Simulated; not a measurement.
# CH₅FMoO₄: a spread of methods and bases

How do the results and run time of CH₅FMoO₄ respond when the settings are drawn wide?

Computed with an electronic-structure code, Gaussian basis. Level: the settings change from run to run.

**1. The relaxed structure**

An earlier PBE0-D4 in a triple-zeta def2 set relaxation fixed the geometry. Mo takes a core potential in def2 sets; no spin-orbit term is included.

12 atoms, charge 0, spin multiplicity 1.

Atoms are counted from 1 here; the program's logs count them from 0.

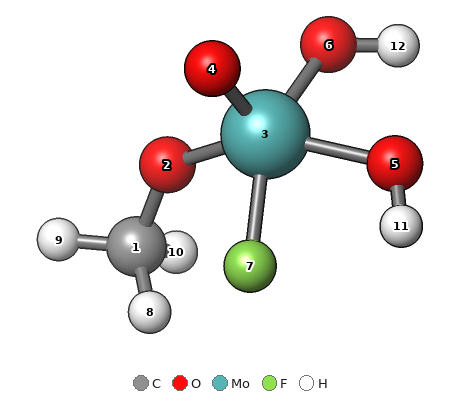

The geometry (carbon grey, oxygen red, molybdenum teal, fluorine green, hydrogen white); atoms are numbered from 1 in the order of the file.

**2. PBEsol/def2-TZVPD**

Set apart from the defaults: multiplicity 3.

Contents of in.yaml:

```yaml
crystal:
  periodic: [false, false, false]
  atoms:
    - {symbol: C, position_ang: [0.733554, -0.897436, 1.782098]}
    - {symbol: O, position_ang: [0.683181, 0.226438, 0.951504]}
    - {symbol: Mo, position_ang: [0.084866, 0.631462, -0.738894]}
    - {symbol: O, position_ang: [1.274476, 1.574272, -1.405556]}
    - {symbol: O, position_ang: [-1.163498, 0.196232, -2.112457]}
    - {symbol: O, position_ang: [-1.250099, 1.820449, -0.202612]}
    - {symbol: F, position_ang: [0.601176, -1.157948, -1.128928]}
    - {symbol: H, position_ang: [0.899673, -1.789320, 1.168303]}
    - {symbol: H, position_ang: [1.558293, -0.777861, 2.487246]}
    - {symbol: H, position_ang: [-0.205017, -1.006104, 2.333576]}
    - {symbol: H, position_ang: [-1.001524, -0.653703, -2.532746]}
    - {symbol: H, position_ang: [-2.138181, 1.778320, -0.567433]}
basis:
  gaussian: {orbitals: def2-TZVPD}
magnetization: {spin_polarized: true, initial_magnetization: 2}
hamiltonian: {xc: {name: PBEsol}}
output: {forces: true}
```

The run is started by

```
> dft run in.yaml --threads 4 --pin off --events-out ev --progress --plain --max-ram 11315MiB
```

Output (excerpt; [...] marks lines left out):

```text
Functional definition: PBEsol
  name "PBEsol"
  cite "Perdew et al., Phys. Rev. Lett. 100, 136406 (2008) doi:10.1103/PhysRevLett.100.136406"
  cite "Perdew, Burke & Ernzerhof, Phys. Rev. Lett. 77, 3865 (1996) doi:10.1103/PhysRevLett.77.3865"
  parent pbesol
[...]
1670 factors; their error is unknown
[...]
mean field -13833.13010667 eV, -508.3581549876 hartree, gradient 2.2e-6 eV, S^2 2.003688; 10 other end points of the search recorded, 0 dependent functions left out
[...]
reference -13833.13018009 eV, -508.3581576860 hartree; 34, 32 occupied and 288, 290 virtual orbitals, 1670 factors
Total energy: -13833.13018009 eV, -508.3581576860 hartree
Atom 0 at     0.733554    -0.897436     1.782098 Å, force     0.536894     0.710316    -0.432813 eV/Å
Atom 1 at     0.683181     0.226438     0.951504 Å, force     0.538105    -1.031045     4.336457 eV/Å
Atom 2 at     0.084866     0.631462    -0.738894 Å, force     0.828216    -0.586623    -4.305158 eV/Å
Atom 3 at     1.274476     1.574272    -1.405556 Å, force     1.116864     1.257196    -0.559799 eV/Å
Atom 4 at    -1.163498     0.196232    -2.112457 Å, force    -1.505081     0.444496    -0.205502 eV/Å
Atom 5 at    -1.250099     1.820449    -0.202612 Å, force    -0.780816     1.598478     1.715086 eV/Å
Atom 6 at     0.601176    -1.157948    -1.128928 Å, force     0.178753    -1.070335     0.234082 eV/Å
Atom 7 at     0.899673    -1.789320     1.168303 Å, force    -0.084689    -0.431787    -0.144376 eV/Å
Atom 8 at     1.558293    -0.777861     2.487246 Å, force     0.259914    -0.002396     0.278637 eV/Å
Atom 9 at    -0.205017    -1.006104     2.333576 Å, force    -0.484347    -0.088621     0.155775 eV/Å
Atom 10 at    -1.001524    -0.653703    -2.532746 Å, force     0.239217    -0.675219    -0.576080 eV/Å
Atom 11 at    -2.138181     1.778320    -0.567433 Å, force    -0.843031    -0.124459    -0.496308 eV/Å
Dipole moment:    -0.415415    -0.507664     0.577434 e Å
```

It took 52 s on 4 threads of Oxide Virtual Turin-like, shared host; peak memory 1.7 GiB.

Largest force 4.490 eV/Å, dipole 4.20 D, ⟨S²⟩ 2.004.

**3. B3LYP5/def2-mTZVP**

Options: atoms shaken by 0.03 Å, the search for lower states set to full.

Contents of in.yaml:

```yaml
crystal:
  periodic: [false, false, false]
  atoms:
    - {symbol: C, position_ang: [0.644359, -0.933621, 1.774879]}
    - {symbol: O, position_ang: [0.654437, 0.196858, 0.969135]}
    - {symbol: Mo, position_ang: [0.096530, 0.614238, -0.768779]}
    - {symbol: O, position_ang: [1.280183, 1.512596, -1.416577]}
    - {symbol: O, position_ang: [-1.203898, 0.191742, -2.087497]}
    - {symbol: O, position_ang: [-1.231536, 1.792280, -0.160441]}
    - {symbol: F, position_ang: [0.578914, -1.162299, -1.121259]}
    - {symbol: H, position_ang: [0.909790, -1.769602, 1.264899]}
    - {symbol: H, position_ang: [1.564944, -0.785662, 2.474829]}
    - {symbol: H, position_ang: [-0.243780, -1.038001, 2.365502]}
    - {symbol: H, position_ang: [-0.957025, -0.664798, -2.541682]}
    - {symbol: H, position_ang: [-2.145160, 1.786829, -0.564336]}
basis:
  gaussian: {orbitals: def2-mTZVP}
hamiltonian: {xc: {name: B3LYP5}}
scf: {lower_state_search: full}
output: {forces: true}
```

The command is unchanged.

Output (excerpt; [...] marks lines left out):

```text
Functional definition: B3LYP5
  name "B3LYP5"
  cite "Stephens, Devlin, Chabalowski & Frisch, J. Phys. Chem. 98, 11623 (1994) doi:10.1021/j100096a001"
  cite "Becke, Phys. Rev. A 38, 3098 (1988) doi:10.1103/PhysRevA.38.3098"
  cite "Lee, Yang & Parr, Phys. Rev. B 37, 785 (1988) doi:10.1103/PhysRevB.37.785"
  cite "Vosko, Wilk & Nusair, Can. J. Phys. 58, 1200 (1980) doi:10.1139/p80-159"
[...]
1513 factors; their error is unknown
[...]
mean field -13881.82825188 eV, -510.1477788156 hartree, gradient 2.7e-5 eV, S^2 0.000000; 3 other end points of the search recorded, 0 dependent functions left out
[...]
reference -13881.82858627 eV, -510.1477911041 hartree; 33, 33 occupied and 149, 149 virtual orbitals, 1513 factors
Total energy: -13881.82858627 eV, -510.1477911041 hartree
Atom 0 at     0.644359    -0.933621     1.774879 Å, force     2.505648     2.546791     3.102812 eV/Å
[...]
Atom 2 at     0.096530     0.614238    -0.768779 Å, force    -2.612574    -1.172528     2.982209 eV/Å
Atom 3 at     1.280183     1.512596    -1.416577 Å, force     3.054881     2.412693    -1.752566 eV/Å
Atom 4 at    -1.203898     0.191742    -2.087497 Å, force    -0.121318    -1.516904    -1.575311 eV/Å
Atom 5 at    -1.231536     1.792280    -0.160441 Å, force    -1.857935     0.731592    -0.533882 eV/Å
Atom 6 at     0.578914    -1.162299    -1.121259 Å, force     0.460532    -1.563805    -0.540158 eV/Å
Atom 7 at     0.909790    -1.769602     1.264899 Å, force     0.205721    -2.670682    -1.980794 eV/Å
Atom 8 at     1.564944    -0.785662     2.474829 Å, force    -1.640305    -0.272793    -0.565579 eV/Å
Atom 9 at    -0.243780    -1.038001     2.365502 Å, force    -0.637462    -0.079829     0.192448 eV/Å
Atom 10 at    -0.957025    -0.664798    -2.541682 Å, force    -0.562326     1.171825     0.522145 eV/Å
Atom 11 at    -2.145160     1.786829    -0.564336 Å, force     1.294122    -0.033871     0.599958 eV/Å
Dipole moment:    -0.321506    -0.360244     0.294016 e Å
```

Run time: 9.5 s. Hardware: 4 threads of Oxide Virtual Turin-like, shared host.

Largest force 4.732 eV/Å, dipole 2.72 D.

**4. BHLYP/def2-TZVPP**

This run has D3(BJ) dispersion, high accuracy, the search for lower states set to off.

Contents of in.yaml:

```yaml
crystal:
  periodic: [false, false, false]
  atoms:
    - {symbol: C, position_ang: [0.733554, -0.897436, 1.782098]}
    - {symbol: O, position_ang: [0.683181, 0.226438, 0.951504]}
    - {symbol: Mo, position_ang: [0.084866, 0.631462, -0.738894]}
    - {symbol: O, position_ang: [1.274476, 1.574272, -1.405556]}
    - {symbol: O, position_ang: [-1.163498, 0.196232, -2.112457]}
    - {symbol: O, position_ang: [-1.250099, 1.820449, -0.202612]}
    - {symbol: F, position_ang: [0.601176, -1.157948, -1.128928]}
    - {symbol: H, position_ang: [0.899673, -1.789320, 1.168303]}
    - {symbol: H, position_ang: [1.558293, -0.777861, 2.487246]}
    - {symbol: H, position_ang: [-0.205017, -1.006104, 2.333576]}
    - {symbol: H, position_ang: [-1.001524, -0.653703, -2.532746]}
    - {symbol: H, position_ang: [-2.138181, 1.778320, -0.567433]}
basis:
  gaussian: {orbitals: def2-TZVPP}
hamiltonian: {xc: {name: BHLYP}, dispersion: d3bj}
accuracy: high
scf: {lower_state_search: off}
```

The command is unchanged.

Output (excerpt; [...] marks lines left out):

```text
Functional definition: BHLYP
  name "BHLYP"
  cite "Becke, J. Chem. Phys. 98, 1372 (1993) doi:10.1063/1.464304"
  cite "Becke, Phys. Rev. A 38, 3098 (1988) doi:10.1103/PhysRevA.38.3098"
  cite "Lee, Yang & Parr, Phys. Rev. B 37, 785 (1988) doi:10.1103/PhysRevB.37.785"
[...]
5661 factors; integrals over basis functions are off by at most 4.1e-8 eV
[...]
mean field -13879.93946837 eV, -510.0783673017 hartree, gradient 4.3e-8 eV, S^2 0.000000; 0 other end points of the search recorded, 0 dependent functions left out
reference -13879.93950481 eV, -510.0783686409 hartree; 33, 33 occupied and 279, 279 virtual orbitals, 5661 factors
Total energy: -13880.35413849 eV, -510.0936061476 hartree
Checks for a lower state left out: stability, starts, cluster_reference, orbital_swaps, neighbouring_geometries, increment
```

Wall time 23 s (4 threads of Oxide Virtual Turin-like, shared host); peak memory 2.9 GiB.

**5. PBE0-DH/def2-mTZVPP**

This run has high accuracy.

in.yaml: that of step 4 with these lines changed.

```diff
@@ -16,5 +16,4 @@
 basis:
-  gaussian: {orbitals: def2-TZVPP}
-hamiltonian: {xc: {name: BHLYP}, dispersion: d3bj}
+  gaussian: {orbitals: def2-mTZVPP}
+hamiltonian: {xc: {name: PBE0-DH}}
 accuracy: high
-scf: {lower_state_search: off}
```

Launched as before.

Output (excerpt; [...] marks lines left out):

```text
Functional definition: PBE0-DH
  name "PBE0-DH"
  cite "Brémond & Adamo, J. Chem. Phys. 135, 024106 (2011) doi:10.1063/1.3604569"
  cite "Perdew, Burke & Ernzerhof, Phys. Rev. Lett. 77, 3865 (1996) doi:10.1103/PhysRevLett.77.3865"
[...]
4111 factors; integrals over basis functions are off by at most 6.0e-8 eV
[...]
mean field -13865.45040337 eV, -509.5459039839 hartree, gradient 6.8e-8 eV, S^2 0.000000; 1 other end points of the search recorded, 0 dependent functions left out
6 core orbitals not correlated: weight in the atoms' cores, before any rotation towards them, 1.000 or more for the frozen orbitals, at most 0.000 for the correlated occupied ones
reference -13865.45040724 eV, -509.5459041261 hartree; 27, 27 occupied and 164, 164 virtual orbitals, 4111 factors
second order -57.72717235 eV of doubles, -0.00000000 eV of singles
Total energy: -13872.66630378 eV, -509.8110834330 hartree
```

Run time: 20 s. Hardware: 4 threads of Oxide Virtual Turin-like, shared host; peak memory 1.4 GiB.

**6. PBE/def2-SVP**

This run has atoms shaken by 0.03 Å, D3(BJ) with three-body dispersion, the search for lower states set to off.

Contents of in.yaml:

```yaml
crystal:
  periodic: [false, false, false]
  atoms:
    - {symbol: C, position_ang: [0.761871, -0.880568, 1.754949]}
    - {symbol: O, position_ang: [0.718299, 0.175112, 0.952997]}
    - {symbol: Mo, position_ang: [0.159464, 0.638552, -0.715466]}
    - {symbol: O, position_ang: [1.285781, 1.557634, -1.401641]}
    - {symbol: O, position_ang: [-1.118366, 0.145537, -2.063055]}
    - {symbol: O, position_ang: [-1.260898, 1.832237, -0.192922]}
    - {symbol: F, position_ang: [0.612180, -1.149216, -1.151163]}
    - {symbol: H, position_ang: [0.891186, -1.775019, 1.203365]}
    - {symbol: H, position_ang: [1.561096, -0.841197, 2.499240]}
    - {symbol: H, position_ang: [-0.167946, -1.042546, 2.335143]}
    - {symbol: H, position_ang: [-0.964969, -0.661903, -2.555544]}
    - {symbol: H, position_ang: [-2.171415, 1.782865, -0.576059]}
basis:
  gaussian: {orbitals: def2-SVP}
hamiltonian: {xc: {name: PBE}, dispersion: d3bjatm}
scf: {lower_state_search: off}
output: {forces: true}
```

Launched as before.

Output (excerpt; [...] marks lines left out):

```text
Functional definition: PBE
  name "PBE"
  cite "Perdew, Burke & Ernzerhof, Phys. Rev. Lett. 77, 3865 (1996) doi:10.1103/PhysRevLett.77.3865"
  parent pbe
[...]
1471 factors; their error is unknown
[...]
mean field -13863.40083474 eV, -509.4705837262 hartree, gradient 6.6e-6 eV, S^2 0.000000; 0 other end points of the search recorded, 0 dependent functions left out
[...]
reference -13863.40090633 eV, -509.4705863569 hartree; 33, 33 occupied and 107, 107 virtual orbitals, 1471 factors
Total energy: -13863.67591751 eV, -509.4806928313 hartree
Atom 0 at     0.761871    -0.880568     1.754949 Å, force    -0.503818    -1.127804     2.509094 eV/Å
Atom 1 at     0.718299     0.175112     0.952997 Å, force     0.579744     2.155166    -0.181633 eV/Å
Atom 2 at     0.159464     0.638552    -0.715466 Å, force    -5.591119    -2.182263     0.604589 eV/Å
Atom 3 at     1.285781     1.557634    -1.401641 Å, force     3.661759     2.824747    -1.959881 eV/Å
Atom 4 at    -1.118366     0.145537    -2.063055 Å, force    -0.668540     1.290964     0.103057 eV/Å
Atom 5 at    -1.260898     1.832237    -0.192922 Å, force     0.225545    -0.280126    -0.245052 eV/Å
Atom 6 at     0.612180    -1.149216    -1.151163 Å, force     0.702601    -0.551527     0.132529 eV/Å
Atom 7 at     0.891186    -1.775019     1.203365 Å, force     0.344920    -1.729536    -1.240343 eV/Å
Atom 8 at     1.561096    -0.841197     2.499240 Å, force     0.641141     0.289542     0.326256 eV/Å
Atom 9 at    -0.167946    -1.042546     2.335143 Å, force    -0.390109     0.196889     0.073585 eV/Å
Atom 10 at    -0.964969    -0.661903    -2.555544 Å, force     0.338123    -0.788675    -0.301732 eV/Å
Atom 11 at    -2.171415     1.782865    -0.576059 Å, force     0.659751    -0.097378     0.179529 eV/Å
Dipole moment:    -0.281156    -0.402189     0.364227 e Å
Checks for a lower state left out: stability, starts, cluster_reference, orbital_swaps, neighbouring_geometries, increment
```

Wall time 1.9 s (4 threads of Oxide Virtual Turin-like, shared host).

Largest force 6.032 eV/Å, dipole 2.94 D.

(Part 1 of 2 ends here.)
